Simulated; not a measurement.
# C18H24 hole sphere (C₁₈H₂₄): single points with varied inputs

How do the results and run time of C18H24 hole sphere (C₁₈H₂₄) respond when the settings are drawn wide?

Program: an electronic-structure code, Gaussian basis. Level of theory: the settings change from run to run. These are calculated values, not measurements.

## Step 1: The relaxed structure

An earlier r2SCAN-D4/def2-SVP relaxation fixed the geometry.

42 atoms, charge 0, spin multiplicity 1.

Atoms are counted from 1 here; the program's logs count them from 0.

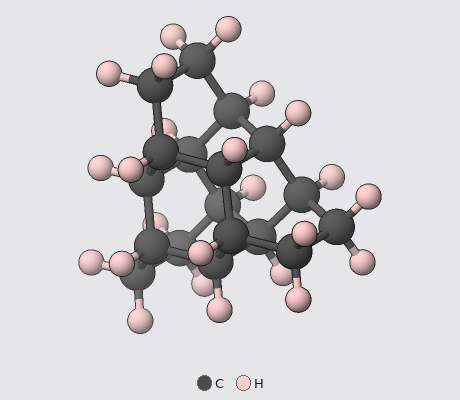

The structure; carbon dark grey, hydrogen pink.

## Step 2: BHLYP/6-31G*

Options: high accuracy.

in.yaml reads:

```yaml
crystal:
  periodic: [false, false, false]
  atoms:
    - {symbol: C, position_ang: [-0.001126, -2.906279, -0.772633]}
    - {symbol: C, position_ang: [-0.002230, -2.904833, 0.778087]}
    - {symbol: C, position_ang: [-0.000710, -1.464743, -1.289476]}
    - {symbol: C, position_ang: [-1.247388, -0.720101, -0.784830]}
    - {symbol: C, position_ang: [-0.000976, -1.462333, 1.292198]}
    - {symbol: C, position_ang: [-1.247505, -0.718455, 0.786179]}
    - {symbol: C, position_ang: [-1.267098, 0.731118, -1.291535]}
    - {symbol: C, position_ang: [-2.515626, 1.453099, -0.776695]}
    - {symbol: C, position_ang: [-1.266971, 0.733738, 1.290191]}
    - {symbol: C, position_ang: [-2.515091, 1.455462, 0.774017]}
    - {symbol: C, position_ang: [1.246654, -0.721327, -0.784836]}
    - {symbol: C, position_ang: [1.246557, -0.720059, 0.786154]}
    - {symbol: C, position_ang: [1.267802, 0.729898, -1.291554]}
    - {symbol: C, position_ang: [0.000713, 1.439075, -0.786805]}
    - {symbol: C, position_ang: [1.267971, 0.732068, 1.290176]}
    - {symbol: C, position_ang: [0.000935, 1.440498, 0.784153]}
    - {symbol: C, position_ang: [2.516825, 1.451030, -0.776743]}
    - {symbol: C, position_ang: [2.517260, 1.451759, 0.773970]}
    - {symbol: H, position_ang: [-0.884151, -3.437204, -1.167357]}
    - {symbol: H, position_ang: [0.882725, -3.436859, -1.166005]}
    - {symbol: H, position_ang: [-0.886687, -3.433673, 1.172442]}
    - {symbol: H, position_ang: [0.880184, -3.436042, 1.173792]}
    - {symbol: H, position_ang: [-0.000732, -1.461537, -2.395090]}
    - {symbol: H, position_ang: [-2.148145, -1.239974, -1.159592]}
    - {symbol: H, position_ang: [-0.000907, -1.457018, 2.397801]}
    - {symbol: H, position_ang: [-2.148365, -1.237494, 1.161877]}
    - {symbol: H, position_ang: [-1.263296, 0.727970, -2.397147]}
    - {symbol: H, position_ang: [-3.416856, 0.952618, -1.170082]}
    - {symbol: H, position_ang: [-2.533322, 2.482783, -1.172760]}
    - {symbol: H, position_ang: [-1.263219, 0.732613, 2.395806]}
    - {symbol: H, position_ang: [-3.416757, 0.957571, 1.169647]}
    - {symbol: H, position_ang: [-2.530966, 2.486412, 1.166872]}
    - {symbol: H, position_ang: [2.146915, -1.242072, -1.159592]}
    - {symbol: H, position_ang: [2.146710, -1.240306, 1.161847]}
    - {symbol: H, position_ang: [1.263968, 0.726655, -2.397164]}
    - {symbol: H, position_ang: [0.001196, 2.478594, -1.162958]}
    - {symbol: H, position_ang: [1.264230, 0.730993, 2.395790]}
    - {symbol: H, position_ang: [0.001625, 2.480695, 1.158402]}
    - {symbol: H, position_ang: [3.417827, 0.951066, -1.171277]}
    - {symbol: H, position_ang: [2.534160, 2.481161, -1.171685]}
    - {symbol: H, position_ang: [3.417986, 0.951231, 1.168423]}
    - {symbol: H, position_ang: [2.535879, 2.482203, 1.167996]}
basis:
  gaussian: {orbitals: "6-31G*"}
hamiltonian: {xc: {name: BHLYP}}
accuracy: high
scf: {omitted_lower_state_checks: [starts]}
output: {forces: true}
```

The run is started by

```console
dft run in.yaml --threads 2 --pin off --events-out ev --progress --plain --max-ram 22528MiB --backend cuda --devices 0, --max-vram 18GiB
```

Output:

```text
Functional definition: BHLYP
  name "BHLYP"
  cite "Becke, J. Chem. Phys. 98, 1372 (1993) doi:10.1063/1.464304"
  cite "Becke, Phys. Rev. A 38, 3098 (1988) doi:10.1103/PhysRevA.38.3098"
  cite "Lee, Yang & Parr, Phys. Rev. B 37, 785 (1988) doi:10.1103/PhysRevB.37.785"
  parameter a = 0.5
  exchange = (1 - a)*b88_x + a*exact_x
  correlation = lyp_c
these checks for a lower state are left out or cut short: starts
8210 factors; integrals over basis functions are off by at most 2.0e-8 eV
mean field evaluation 1: about -19034.3899 eV, gradient 6.8e1 eV
mean field evaluation 2: about -19034.3317 eV, gradient 7.1e1 eV
mean field evaluation 4: about -19045.7418 eV, gradient 3.8e0 eV
mean field evaluation 8: about -19047.2776 eV, gradient 4.2e-1 eV
mean field evaluation 16: about -19047.2786 eV, gradient 3.3e-5 eV
mean field -19047.27857668 eV, -699.9745769839 hartree, gradient 5.4e-8 eV, S^2 0.000000; 0 other end points of the search recorded, 0 dependent functions left out
the calculation of the forces begins
reference -19047.27861715 eV, -699.9745784710 hartree; 66, 66 occupied and 252, 252 virtual orbitals, 8210 factors
Total energy: -19047.27861715 eV, -699.9745784710 hartree
Atom 0 at    -0.001126    -2.906279    -0.772633 Å, force     0.000519    -0.309896    -0.255162 eV/Å
Atom 1 at    -0.002230    -2.904833     0.778087 Å, force    -0.000679    -0.309526     0.255351 eV/Å
Atom 2 at    -0.000710    -1.464743    -1.289476 Å, force    -0.000106     0.043647    -0.320320 eV/Å
Atom 3 at    -1.247388    -0.720101    -0.784830 Å, force    -0.284381    -0.164604    -0.074432 eV/Å
Atom 4 at    -0.000976    -1.462333     1.292198 Å, force     0.000160     0.044563     0.320714 eV/Å
Atom 5 at    -1.247505    -0.718455     0.786179 Å, force    -0.284481    -0.164790     0.074593 eV/Å
Atom 6 at    -1.267098     0.731118    -1.291535 Å, force     0.038491    -0.022329    -0.320270 eV/Å
Atom 7 at    -2.515626     1.453099    -0.776695 Å, force    -0.268227     0.154484    -0.255629 eV/Å
Atom 8 at    -1.266971     0.733738     1.290191 Å, force     0.038413    -0.022006     0.320384 eV/Å
Atom 9 at    -2.515091     1.455462     0.774017 Å, force    -0.267568     0.155933     0.255204 eV/Å
Atom 10 at     1.246654    -0.721327    -0.784836 Å, force     0.284175    -0.165400    -0.074611 eV/Å
Atom 11 at     1.246557    -0.720059     0.786154 Å, force     0.284591    -0.165205     0.074870 eV/Å
Atom 12 at     1.267802     0.729898    -1.291554 Å, force    -0.039041    -0.022618    -0.320188 eV/Å
Atom 13 at     0.000713     1.439075    -0.786805 Å, force     0.000540     0.329315    -0.075751 eV/Å
Atom 14 at     1.267971     0.732068     1.290176 Å, force    -0.038915    -0.021837     0.320121 eV/Å
Atom 15 at     0.000935     1.440498     0.784153 Å, force     0.000291     0.329939     0.075217 eV/Å
Atom 16 at     2.516825     1.451030    -0.776743 Å, force     0.267906     0.154917    -0.255720 eV/Å
Atom 17 at     2.517260     1.451759     0.773970 Å, force     0.267822     0.154691     0.255206 eV/Å
Atom 18 at    -0.884151    -3.437204    -1.167357 Å, force     0.397411     0.225428     0.193955 eV/Å
Atom 19 at     0.882725    -3.436859    -1.166005 Å, force    -0.398367     0.224773     0.193194 eV/Å
Atom 20 at    -0.886687    -3.433673     1.172442 Å, force     0.398625     0.224119    -0.193564 eV/Å
Atom 21 at     0.880184    -3.436042     1.173792 Å, force    -0.397114     0.225551    -0.194342 eV/Å
Atom 22 at    -0.000732    -1.461537    -2.395090 Å, force    -0.000047    -0.030933     0.492126 eV/Å
Atom 23 at    -2.148145    -1.239974    -1.159592 Å, force     0.414024     0.239089     0.183519 eV/Å
Atom 24 at    -0.000907    -1.457018     2.397801 Å, force    -0.000189    -0.031982    -0.491943 eV/Å
Atom 25 at    -2.148365    -1.237494     1.161877 Å, force     0.414354     0.238884    -0.183896 eV/Å
Atom 26 at    -1.263296     0.727970    -2.397147 Å, force    -0.027806     0.016362     0.492260 eV/Å
Atom 27 at    -3.416856     0.952618    -1.170082 Å, force     0.394018     0.232806     0.192827 eV/Å
Atom 28 at    -2.533322     2.482783    -1.172760 Å, force    -0.004241    -0.456914     0.194177 eV/Å
Atom 29 at    -1.263219     0.732613     2.395806 Å, force    -0.027640     0.015323    -0.492252 eV/Å
Atom 30 at    -3.416757     0.957571     1.169647 Å, force     0.394282     0.230840    -0.194062 eV/Å
Atom 31 at    -2.530966     2.486412     1.166872 Å, force    -0.005664    -0.457570    -0.192587 eV/Å
Atom 32 at     2.146915    -1.242072    -1.159592 Å, force    -0.413903     0.239534     0.183506 eV/Å
Atom 33 at     2.146710    -1.240306     1.161847 Å, force    -0.413725     0.239266    -0.183831 eV/Å
Atom 34 at     1.263968     0.726655    -2.397164 Å, force     0.028040     0.016591     0.492208 eV/Å
Atom 35 at     0.001196     2.478594    -1.162958 Å, force    -0.000172    -0.477993     0.184050 eV/Å
Atom 36 at     1.264230     0.730993     2.395790 Å, force     0.027547     0.015318    -0.492240 eV/Å
Atom 37 at     0.001625     2.480695     1.158402 Å, force    -0.000339    -0.478026    -0.183115 eV/Å
Atom 38 at     3.417827     0.951066    -1.171277 Å, force    -0.393926     0.232070     0.193436 eV/Å
Atom 39 at     2.534160     2.481161    -1.171685 Å, force     0.004965    -0.457286     0.193597 eV/Å
Atom 40 at     3.417986     0.951231     1.168423 Å, force    -0.393634     0.232528    -0.193260 eV/Å
Atom 41 at     2.535879     2.482203     1.167996 Å, force     0.003991    -0.457055    -0.193342 eV/Å
Dipole moment:     0.000007     0.000007     0.000009 e Å
Checks for a lower state left out: starts
```

Wall time 36 s (1 × H100 (card shared with other runs) with 2 threads of AMD EPYC 7R13, shared host); peak host memory 2 GiB.

Largest force 0.512 eV/Å, dipole 0.00 D.

## Step 3: B2PLYP/def2-mTZVP

This run has density fitting with def2-universal-jkfit, high accuracy.

Edit in.yaml of step 2 so:

```diff
@@ -46,4 +46,4 @@
 basis:
-  gaussian: {orbitals: "6-31G*"}
-hamiltonian: {xc: {name: BHLYP}}
+  gaussian: {orbitals: def2-mTZVP, fitting: {mean_field: def2-universal-jkfit}}
+hamiltonian: {xc: {name: B2PLYP}}
 accuracy: high
```

Same command.

Output:

```text
Functional definition: B2PLYP
  name "B2PLYP"
  cite "Grimme, J. Chem. Phys. 124, 034108 (2006) doi:10.1063/1.2148954"
  cite "Becke, Phys. Rev. A 38, 3098 (1988) doi:10.1103/PhysRevA.38.3098"
  cite "Lee, Yang & Parr, Phys. Rev. B 37, 785 (1988) doi:10.1103/PhysRevB.37.785"
  parameter a = 0.53
  parameter c = 0.27
  exchange = (1 - a)*b88_x + a*exact_x
  correlation = (1 - c)*lyp_c + c*(mp2_os + mp2_ss)
these checks for a lower state are left out or cut short: starts
1782 factors; integrals over basis functions are off by at most 3.0e-1 eV
mean field evaluation 1: about -18999.1143 eV, gradient 9.1e1 eV
mean field evaluation 2: about -18999.1410 eV, gradient 9.1e1 eV
mean field evaluation 4: about -19018.9550 eV, gradient 1.4e1 eV
mean field evaluation 8: about -19019.3715 eV, gradient 1.8e-1 eV
mean field evaluation 16: about -19019.3715 eV, gradient 1.2e-5 eV
mean field -19019.37152742 eV, -698.9490118395 hartree, gradient 2.4e-8 eV, S^2 0.000000; 0 other end points of the search recorded, 0 dependent functions left out
18 core orbitals not correlated: weight in the atoms' cores, before any rotation towards them, 1.000 or more for the frozen orbitals, at most 0.000 for the correlated occupied ones
reference -19019.37157333 eV, -698.9490135270 hartree; 48, 48 occupied and 348, 348 virtual orbitals, 1782 factors
second order -82.70446973 eV of doubles, -0.00000000 eV of singles
the calculation of the forces begins
Total energy: -19041.70178016 eV, -699.7696334919 hartree
Atom 0 at    -0.001126    -2.906279    -0.772633 Å, force     0.000439    -0.267798    -0.229517 eV/Å
Atom 1 at    -0.002230    -2.904833     0.778087 Å, force    -0.000561    -0.267471     0.229652 eV/Å
Atom 2 at    -0.000710    -1.464743    -1.289476 Å, force    -0.000115     0.051810    -0.260997 eV/Å
Atom 3 at    -1.247388    -0.720101    -0.784830 Å, force    -0.218777    -0.126909    -0.072118 eV/Å
Atom 4 at    -0.000976    -1.462333     1.292198 Å, force     0.000163     0.052578     0.261333 eV/Å
Atom 5 at    -1.247505    -0.718455     0.786179 Å, force    -0.219024    -0.126810     0.072228 eV/Å
Atom 6 at    -1.267098     0.731118    -1.291535 Å, force     0.045461    -0.026296    -0.260924 eV/Å
Atom 7 at    -2.515626     1.453099    -0.776695 Å, force    -0.231766     0.133492    -0.229951 eV/Å
Atom 8 at    -1.266971     0.733738     1.290191 Å, force     0.045375    -0.026110     0.261041 eV/Å
Atom 9 at    -2.515091     1.455462     0.774017 Å, force    -0.231207     0.134724     0.229570 eV/Å
Atom 10 at     1.246654    -0.721327    -0.784836 Å, force     0.218769    -0.127342    -0.072272 eV/Å
Atom 11 at     1.246557    -0.720059     0.786154 Å, force     0.219009    -0.127404     0.072483 eV/Å
Atom 12 at     1.267802     0.729898    -1.291554 Å, force    -0.045960    -0.026569    -0.260845 eV/Å
Atom 13 at     0.000713     1.439075    -0.786805 Å, force     0.000323     0.253602    -0.073254 eV/Å
Atom 14 at     1.267971     0.732068     1.290176 Å, force    -0.045864    -0.025917     0.260798 eV/Å
Atom 15 at     0.000935     1.440498     0.784153 Å, force     0.000393     0.254164     0.072845 eV/Å
Atom 16 at     2.516825     1.451030    -0.776743 Å, force     0.231498     0.133823    -0.230039 eV/Å
Atom 17 at     2.517260     1.451759     0.773970 Å, force     0.231374     0.133684     0.229566 eV/Å
Atom 18 at    -0.884151    -3.437204    -1.167357 Å, force     0.282038     0.155913     0.138498 eV/Å
Atom 19 at     0.882725    -3.436859    -1.166005 Å, force    -0.282806     0.155371     0.137948 eV/Å
Atom 20 at    -0.886687    -3.433673     1.172442 Å, force     0.282985     0.154945    -0.138188 eV/Å
Atom 21 at     0.880184    -3.436042     1.173792 Å, force    -0.281821     0.156005    -0.138752 eV/Å
Atom 22 at    -0.000732    -1.461537    -2.395090 Å, force    -0.000037    -0.022094     0.319322 eV/Å
Atom 23 at    -2.148145    -1.239974    -1.159592 Å, force     0.270180     0.156085     0.122718 eV/Å
Atom 24 at    -0.000907    -1.457018     2.397801 Å, force    -0.000172    -0.022802    -0.319161 eV/Å
Atom 25 at    -2.148365    -1.237494     1.161877 Å, force     0.270502     0.155974    -0.122953 eV/Å
Atom 26 at    -1.263296     0.727970    -2.397147 Å, force    -0.019957     0.011677     0.319459 eV/Å
Atom 27 at    -3.416856     0.952618    -1.170082 Å, force     0.276157     0.167383     0.137593 eV/Å
Atom 28 at    -2.533322     2.482783    -1.172760 Å, force    -0.006654    -0.322299     0.138555 eV/Å
Atom 29 at    -1.263219     0.732613     2.395806 Å, force    -0.019804     0.010975    -0.319444 eV/Å
Atom 30 at    -3.416757     0.957571     1.169647 Å, force     0.276348     0.165866    -0.138499 eV/Å
Atom 31 at    -2.530966     2.486412     1.166872 Å, force    -0.007749    -0.322754    -0.137420 eV/Å
Atom 32 at     2.146915    -1.242072    -1.159592 Å, force    -0.270148     0.156365     0.122702 eV/Å
Atom 33 at     2.146710    -1.240306     1.161847 Å, force    -0.269983     0.156192    -0.122891 eV/Å
Atom 34 at     1.263968     0.726655    -2.397164 Å, force     0.020158     0.011900     0.319409 eV/Å
Atom 35 at     0.001196     2.478594    -1.162958 Å, force    -0.000086    -0.311994     0.123020 eV/Å
Atom 36 at     1.264230     0.730993     2.395790 Å, force     0.019721     0.010970    -0.319433 eV/Å
Atom 37 at     0.001625     2.480695     1.158402 Å, force    -0.000238    -0.311927    -0.122385 eV/Å
Atom 38 at     3.417827     0.951066    -1.171277 Å, force    -0.276084     0.166797     0.138026 eV/Å
Atom 39 at     2.534160     2.481161    -1.171685 Å, force     0.007250    -0.322585     0.138150 eV/Å
Atom 40 at     3.417986     0.951231     1.168423 Å, force    -0.275842     0.167125    -0.137884 eV/Å
Atom 41 at     2.535879     2.482203     1.167996 Å, force     0.006508    -0.322341    -0.137988 eV/Å
Dipole moment:     0.000007     0.000002     0.000010 e Å
Checks for a lower state left out: starts
```

It took 35 s on 1 × H100 (card shared with other runs) with 2 threads of AMD EPYC 7R13, shared host; peak host memory 2.8 GiB.

Largest force 0.353 eV/Å, dipole 0.00 D.

(Part 1 of 2 ends here.)
